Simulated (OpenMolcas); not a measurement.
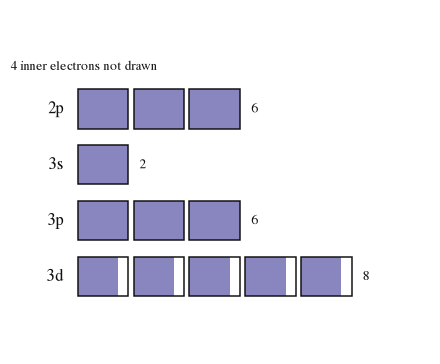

*The outer shells of the leading configuration of the lowest level: a box for each of the 2l + 1 orbitals, shaded by the share of the shell that is filled, with the electron count at the right.*

Multiconfigurational calculation, with input and output: Cu³⁺

- system: Cu³⁺, among 5 point charges of −1 e at 1.72 Å, square pyramid (C4v), axial distortion 0.96, whose field is part of the energies.
- method: state-averaged CASSCF, active space 8 electrons in the shell 3d, basis ANO-RCC-VTZP, DKH2 scalar Hamiltonian, spin-orbit coupling by RASSI with atomic mean-field integrals (OpenMolcas)

### Results in brief

| quantity | value |
| --- | --- |
| outcome | converged |
| energy of the lowest spin-free term | −1655.65724 hartree |
| energy of the lowest spin-orbit level | −1655.66072 hartree |
| largest spread among components of a term | 0.0 cm⁻¹ |
| hardware | 1 thread of Arm Neoverse V2, 24 GiB of memory available, shared host |
| wall time | 5.2 s |
| peak memory | 0.37 GiB |

### Remarks

Without dynamic correlation the splittings between terms come out too large, often by 20 to 50 %. To bear in mind: point charges lack covalency, field too small at true ligand charges.

### Input
```
&GATEWAY
Coord
1

Cu 0.0 0.0 0.0
Basis=ANO-RCC-VTZP
Group=NoSym
NoMove
AngMom=0.0 0.0 0.0
AMFI
XField
5 Angstrom 0
1.720000 0.000000 0.000000 -1.000000
0.000000 1.720000 0.000000 -1.000000
-1.720000 0.000000 0.000000 -1.000000
0.000000 -1.720000 0.000000 -1.000000
0.000000 0.000000 1.651200 -1.000000
&SEWARD
&RASSCF
FileOrb=start.orb
Symmetry=1
Spin=3
nActEl=8 0 0
Inactive=9
Ras2=5
CIRoot=10 10 1
SDav=10
CIMx=300
Iter=120 100
PrWF=0.3
OrbListing=Nothing
MaxOrb=0
>>> COPY $Project.JobIph JOB001
&RASSCF
FileOrb=start.orb
Symmetry=1
Spin=1
nActEl=8 0 0
Inactive=9
Ras2=5
CIRoot=15 15 1
SDav=15
CIMx=300
Iter=120 100
PrWF=0.3
OrbListing=Nothing
MaxOrb=0
>>> COPY $Project.JobIph JOB002
&RASSI
NrOfJobIphs=2 10 15
1 2 3 4 5 6 7 8 9 10
1 2 3 4 5 6 7 8 9 10 11 12 13 14 15
IphNames
JOB001
JOB002
EJob
SpinOrbit
DIPRint=1.0
SOCoupling=1000.0
Subsets=2
Property=9
'ANGMOM' 1 'ANGMOM' 2 'ANGMOM' 3 'MLTPL  1' 1 'MLTPL  1' 2 'MLTPL  1' 3
'AMFI' 1 'AMFI' 2 'AMFI' 3
SOProperty=3
'ANGMOM' 1 'ANGMOM' 2 'ANGMOM' 3
```

The file start.orb holds starting orbitals from an earlier step. A driver script formed the levels outside the program, from RASSI's spin-orbit matrix and the active-space energies, averaged over the components of each term or state.

Command:
```bash
OMP_NUM_THREADS=1 MOLCAS_MEM=1689 MOLCAS_PROJECT=a pymolcas a.inp > a.log  # once for each step of the input, in one work folder
```

### Log (extracts)
```
--- SEWARD ---
Basis set label: CU.ANO-RCC...6S5P3D2F1G.

      Electronic valence basis set:
      ------------------
      Associated Effective Charge  29.000000 au
      Associated Actual Charge     29.000000 au
      Nuclear Model: Point charge

      Shell  nPrim  nBasis  Cartesian Spherical Contaminant
         s      21       6        X
         p      15       5        X
         d      10       3                 X
         f       6       2                 X
         g       4       1                 X
                  Relativistic Douglas-Kroll-Hess integrals:
                    - DKH order of Hamiltonian: 2
                    - DKH order of Properties : 0
                  Atomic mean-field integrals
--- RASSCF ---
Wave function specifications:
      -----------------------------

      Number of closed shell electrons          18
      Number of electrons in active shells       8
      Max number of holes in RAS1 space          0
      Max nr of electrons in RAS3 space          0
      Number of inactive orbitals                9
      Number of active orbitals                  5
      Number of secondary orbitals              45
      Spin quantum number                      1.0
      State symmetry                             1
Orbital specifications:
      -----------------------

      Symmetry species                           1
                                                 a
      Frozen orbitals                            0
      Inactive orbitals                          9
      Active orbitals                            5
      RAS1 orbitals                              0
      RAS2 orbitals                              5
      RAS3 orbitals                              0
      Secondary orbitals                        45
      Deleted orbitals                           0
      Number of basis functions                 59
      Number of CSFs                            10
      Number of root(s) required                10
      Iter CI   SX   CI       RASSCF       Energy    max ROT     max BLB   max BLB  Level Ln srch  Step   QN
          iter iter root      energy       change     param      element    value   shift minimum  type update
 Nr of preliminary CI iterations:   1
      Total energies have been shifted. Add                -1000.00 au
        1   1   12    0  -655.12963045    0.00E+00  -1.60E-01*  14  31 1  7.84E-01*  0.00   0.00    SX    NO
        2   1   14    0  -655.49824527   -3.69E-01* -5.66E-02    9  23 1  4.62E-01*  0.00   0.00    SX    NO
        3   1   12    0  -655.56006448   -6.18E-02* -5.65E-02    8  22 1 -2.76E-01*  0.00   0.00    SX    NO
        4   1   13    0  -655.58598971   -2.59E-02* -4.21E-02    9  23 1  2.17E-01*  0.00   0.00    SX    NO
        5   1   12    0  -655.59801168   -1.20E-02* -1.70E-02    8  22 1 -1.66E-01*  0.00   0.56    LS   YES
        6   1   11    0  -655.61753190   -1.95E-02* -2.46E-03   13  30 1  1.27E-02*  0.00   1.09    QN   YES
        7   1    9    0  -655.61768291   -1.51E-04* -1.26E-04    9  23 1  7.44E-04*  0.00   0.98    QN   YES
        8   1    8    0  -655.61768317   -2.63E-07* -4.33E-05    9  23 1  8.73E-05   0.00   1.14    QN   YES
        9   1    6    0  -655.61768318   -1.01E-08* -7.53E-06    8  22 1 -1.35E-05   0.00   1.07    QN   YES
       10   1    4    0  -655.61768318   -2.84E-10   7.70E-07    6  17 1  3.84E-06   0.00   1.02    QN   YES
      Convergence after 10 iterations
       11   1    4    0  -655.61768318   -1.66E-11   7.70E-07    6  17 1  3.76E-07   0.00   1.02    QN   YES
      Natural orbitals and occupation numbers for root  1
      sym 1:   2.000000   2.000000   1.000000   2.000000   1.000000
      Natural orbitals and occupation numbers for root  2
      sym 1:   2.000000   1.851812   1.851812   1.148188   1.148188
      Natural orbitals and occupation numbers for root  3
      sym 1:   1.851812   1.148188   1.148188   1.851812   2.000000
::    RASSCF root number  1 Total energy:  -1655.65724380
::    RASSCF root number  2 Total energy:  -1655.65245723
::    RASSCF root number  3 Total energy:  -1655.65245723
::    RASSCF root number  4 Total energy:  -1655.64805974
::    RASSCF root number  5 Total energy:  -1655.64364547
::    RASSCF root number  6 Total energy:  -1655.64364547
::    RASSCF root number  7 Total energy:  -1655.64299634
::    RASSCF root number  8 Total energy:  -1655.55493250
::    RASSCF root number  9 Total energy:  -1655.54069703
::    RASSCF root number 10 Total energy:  -1655.54069703
--- RASSCF ---
Wave function specifications:
      -----------------------------

      Number of closed shell electrons          18
      Number of electrons in active shells       8
      Max number of holes in RAS1 space          0
      Max nr of electrons in RAS3 space          0
      Number of inactive orbitals                9
      Number of active orbitals                  5
      Number of secondary orbitals              45
      Spin quantum number                      0.0
      State symmetry                             1
Orbital specifications:
      -----------------------

      Symmetry species                           1
                                                 a
      Frozen orbitals                            0
      Inactive orbitals                          9
      Active orbitals                            5
      RAS1 orbitals                              0
      RAS2 orbitals                              5
      RAS3 orbitals                              0
      Secondary orbitals                        45
      Deleted orbitals                           0
      Number of basis functions                 59
      Number of CSFs                            15
      Number of root(s) required                15
      Iter CI   SX   CI       RASSCF       Energy    max ROT     max BLB   max BLB  Level Ln srch  Step   QN
          iter iter root      energy       change     param      element    value   shift minimum  type update
 Nr of preliminary CI iterations:   1
      Total energies have been shifted. Add                -1000.00 au
        1   1   11    0  -655.51883939    0.00E+00   3.48E-03   13  30 1 -1.13E-02*  0.00   0.00    SX    NO
        2   1   10    0  -655.51894207   -1.03E-04* -1.47E-03    7  23 1 -8.86E-03*  0.00   0.00    SX    NO
        3   1   10    0  -655.51895734   -1.53E-05* -1.29E-03    7  23 1  5.84E-03*  0.00   0.00    SX    NO
        4   1   10    0  -655.51896649   -9.15E-06* -1.02E-03    7  23 1 -4.91E-03*  0.00   0.00    SX    NO
        5   1   10    0  -655.51897245   -5.96E-06* -4.55E-04    7  23 1  3.93E-03*  0.00   0.55    LS   YES
        6   1    5    0  -655.51898354   -1.11E-05*  3.36E-06    6  17 1  1.54E-05   0.00   1.00    QN   YES
        7   1    4    0  -655.51898354   -3.86E-10   1.30E-06    6  17 1  4.17E-06   0.00   1.20    QN   YES
      Convergence after  7 iterations
        8   1    4    0  -655.51898354   -2.05E-11   1.30E-06   13  41 1  4.29E-07   0.00   1.20    QN   YES
      Natural orbitals and occupation numbers for root  1
      sym 1:   1.621558   1.867694   1.539966   1.867694   1.103087
      Natural orbitals and occupation numbers for root  2
      sym 1:   2.000000   1.747949   1.252051   1.747949   1.252051
      Natural orbitals and occupation numbers for root  3
      sym 1:   1.628266   1.371734   1.371734   1.628266   2.000000
::    RASSCF root number  1 Total energy:  -1655.57083419
::    RASSCF root number  2 Total energy:  -1655.56488944
::    RASSCF root number  3 Total energy:  -1655.56458219
::    RASSCF root number  4 Total energy:  -1655.56458219
::    RASSCF root number  5 Total energy:  -1655.55864298
::    RASSCF root number  6 Total energy:  -1655.53174432
::    RASSCF root number  7 Total energy:  -1655.53077423
::    RASSCF root number  8 Total energy:  -1655.51779161
::    RASSCF root number  9 Total energy:  -1655.51779161
::    RASSCF root number 10 Total energy:  -1655.51096333
::    RASSCF root number 11 Total energy:  -1655.50855260
::    RASSCF root number 12 Total energy:  -1655.50761446
::    RASSCF root number 13 Total energy:  -1655.50761446
::    RASSCF root number 14 Total energy:  -1655.50722010
::    RASSCF root number 15 Total energy:  -1655.32115537
--- RASSI ---
SPIN-FREE ENERGIES:
  (Shifted by EMIN (a.u.) =      -1655.6572437967)

 SF State       Relative EMIN(au)   Rel lowest level(eV)    D:o, cm**(-1)      L_eff

     1             0.0000000000        0.0000000000              0.0000         3.0
     2             0.0047865680        0.1302491494           1050.5302         3.0
     3             0.0047865680        0.1302491494           1050.5302         3.0
     4             0.0091840566        0.2499109102           2015.6674         3.0
     5             0.0135983299        0.3700294059           2984.4884         3.0
     6             0.0135983299        0.3700294059           2984.4884         3.0
     7             0.0142474519        0.3876929167           3126.9543         3.0
    11             0.0864096040        2.3513251111          18964.7160         2.1
    12             0.0923543560        2.5130900514          20269.4382         2.1
    13             0.0926616116        2.5214509045          20336.8731         2.0
    14             0.0926616116        2.5214509045          20336.8731         2.0
    15             0.0986008133        2.6830648136          21640.3771         2.0
     8             0.1023112942        2.7840321450          22454.7336         1.1
    10             0.1165467661        3.1713990689          25579.0585         1.0
     9             0.1165467661        3.1713990689          25579.0585         1.0
    16             0.1254994765        3.4150147288          27543.9513         4.0
    17             0.1264695710        3.4414123461          27756.8625         4.0
    18             0.1394521856        3.7946872840          30606.2170         4.0
    19             0.1394521856        3.7946872840          30606.2170         4.0
    20             0.1462804653        3.9804942410          32104.8512         3.9
    21             0.1486911994        4.0460936594          32633.9462         4.0
    22             0.1496293415        4.0716218057          32839.8446         4.0
    23             0.1496293415        4.0716218057          32839.8446         4.0
    24             0.1500236986        4.0823528075          32926.3959         4.0
    25             0.3360884261        9.1454319743          73762.8834         0.0
     Dipole printing threshold changed to   1.00000000E+00

++ Dipole transition strengths (spin-free states):
   -----------------------------------------------
     for osc. strength at least  1.00000000E+00

  ( Max oscillator strength is only    1.3927302092105999E-006 )
--
Eigenvalues of complex Hamiltonian:
   -----------------------------------
  (Shifted by EMIN (a.u.) =      -1655.6572437967)

 SO State       Relative EMIN(au)   Rel lowest level(eV)    D:o, cm**(-1)     J-value

     1            -0.0034768143        0.0000000000              0.0000         3.0
     2            -0.0034768143        0.0000000000              0.0000         3.0
     3            -0.0033067977        0.0046263879             37.3143         3.4
     4            -0.0007219818        0.0749628128            604.6159         1.9
     5            -0.0004305230        0.0828938105            668.5837         1.7
     6             0.0046317971        0.2206465586           1779.6345         3.4
     7             0.0050749007        0.2327040199           1876.8845         3.1
     8             0.0050749007        0.2327040199           1876.8845         3.1
     9             0.0074880291        0.2983685896           2406.5050         2.4
    10             0.0074880291        0.2983685896           2406.5050         2.4
    11             0.0077221070        0.3047381730           2457.8791         3.8
    12             0.0082278022        0.3184988419           2568.8664         2.3
    13             0.0100609349        0.3683809240           2971.1925         1.8
    14             0.0127156641        0.4406197848           3553.8382         2.7
    15             0.0127156641        0.4406197848           3553.8382         2.7
    16             0.0145995936        0.4918841177           3967.3130         2.9
    17             0.0151658004        0.5072913912           4091.5810         2.1
    18             0.0181393142        0.5882048219           4744.1918         1.3
    19             0.0192606224        0.6187171742           4990.2906         2.0
    20             0.0192606224        0.6187171742           4990.2906         2.0
    21             0.0206241548        0.6558207800           5289.5513         2.0
    22             0.0854316002        2.4193212087          19513.1415         2.0
    23             0.0906383987        2.5610054141          20655.9017         1.8
    24             0.0906383987        2.5610054141          20655.9017         1.8
    25             0.0914700447        2.5836356542          20838.4269         1.1
    26             0.0969562991        2.7329242415          22042.5205         1.1
    27             0.1031596961        2.9017272739          23404.0088         1.8
    28             0.1040782975        2.9267236898          23605.6185         1.5
    29             0.1040782975        2.9267236898          23605.6185         1.5
    30             0.1158658763        3.2474800498          26192.6930         1.0
    31             0.1165573714        3.2662965897          26344.4587         1.0
    32             0.1173007680        3.2865254435          26507.6154         1.2
    33             0.1173007680        3.2865254435          26507.6154         1.2
    34             0.1185913251        3.3216432915          26790.8599         1.0
    35             0.1188680931        3.3291745318          26851.6035         0.8
    36             0.1256341910        3.5132894353          28336.5903         1.6
    37             0.1266746728        3.5416023860          28564.9497         1.6
    38             0.1395842043        3.8928886341          31398.2643         2.9
    39             0.1395842043        3.8928886341          31398.2643         2.9
    40             0.1464522609        4.0797779762          32905.6285         3.5
    41             0.1488266222        4.1443876389          33426.7406         3.5
Weights of the five most important spin-orbit-free states for each spin-orbit state.

 SO State  Total energy (au)           Spin-free states, spin, and weights
 -------------------------------------------------------------------------------------------------------
    1        -0.003477       1 1.0  0.7230    2 1.0  0.1161    4 1.0  0.0849    3 1.0  0.0699    7 1.0  0.0045
    2        -0.003477       1 1.0  0.7230    3 1.0  0.1161    4 1.0  0.0849    2 1.0  0.0699    7 1.0  0.0045
    3        -0.003307       1 1.0  0.7640    2 1.0  0.0947    3 1.0  0.0947    6 1.0  0.0230    5 1.0  0.0230
    4        -0.000722       3 1.0  0.4740    2 1.0  0.4740    7 1.0  0.0222    6 1.0  0.0144    5 1.0  0.0144
    5        -0.000431       2 1.0  0.4704    3 1.0  0.4704    5 1.0  0.0291    6 1.0  0.0291   16 0.0  0.0010
    6         0.004632       4 1.0  0.5111    5 1.0  0.1814    6 1.0  0.1814    2 1.0  0.0624    3 1.0  0.0624
    7         0.005075       3 1.0  0.2483    4 1.0  0.2342    2 1.0  0.1940    7 1.0  0.1290    5 1.0  0.0813
    8         0.005075       2 1.0  0.2483    4 1.0  0.2342    3 1.0  0.1940    7 1.0  0.1290    6 1.0  0.0813
    9         0.007488       2 1.0  0.3230    6 1.0  0.2254    4 1.0  0.2176    1 1.0  0.1789    5 1.0  0.0320
   10         0.007488       3 1.0  0.3230    5 1.0  0.2254    4 1.0  0.2176    1 1.0  0.1789    6 1.0  0.0320
   11         0.007722       7 1.0  0.4894    6 1.0  0.2547    5 1.0  0.2547   24 0.0  0.0007    2 1.0  0.0002
   12         0.008228       3 1.0  0.3859    2 1.0  0.3859    4 1.0  0.2254    5 1.0  0.0011    6 1.0  0.0011
```

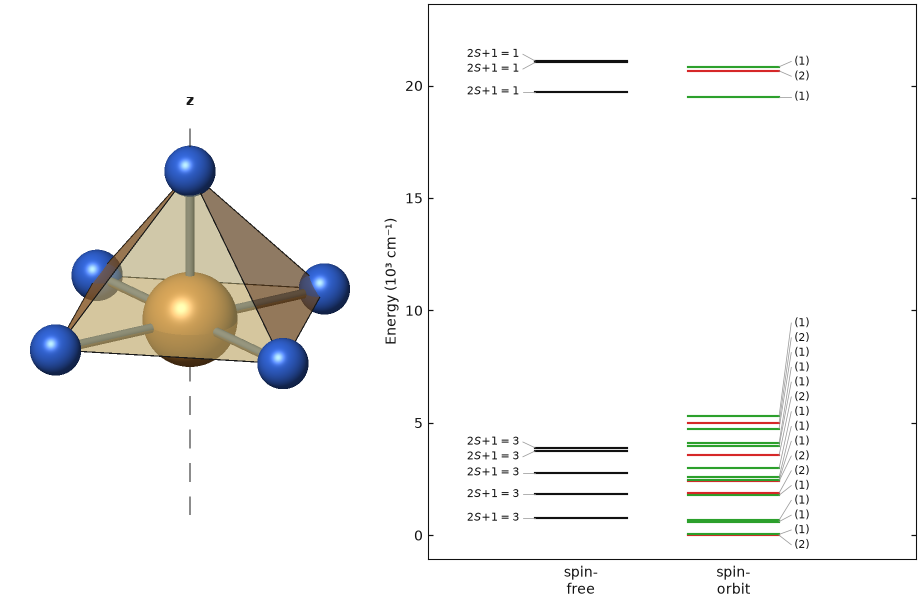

*Cu³⁺ (3d⁸) among 5 point charges of −1 e at 1.72 Å, arranged as: square pyramid (C4v), axial distortion 0.96, with its levels. Labels give the representation in O, Td, D4 or D3 as the site allows (double group for half-integer spin) where it could be assigned and, in brackets, the degeneracy; spin-free states, where drawn, share the zero of the spin-orbit levels.*

The ground level is doubly degenerate, 100 % from states of spin multiplicity 3. Its principal g values are 0.00, 0.00 and 5.89, easy-axis. The next level lies at 37 cm⁻¹.
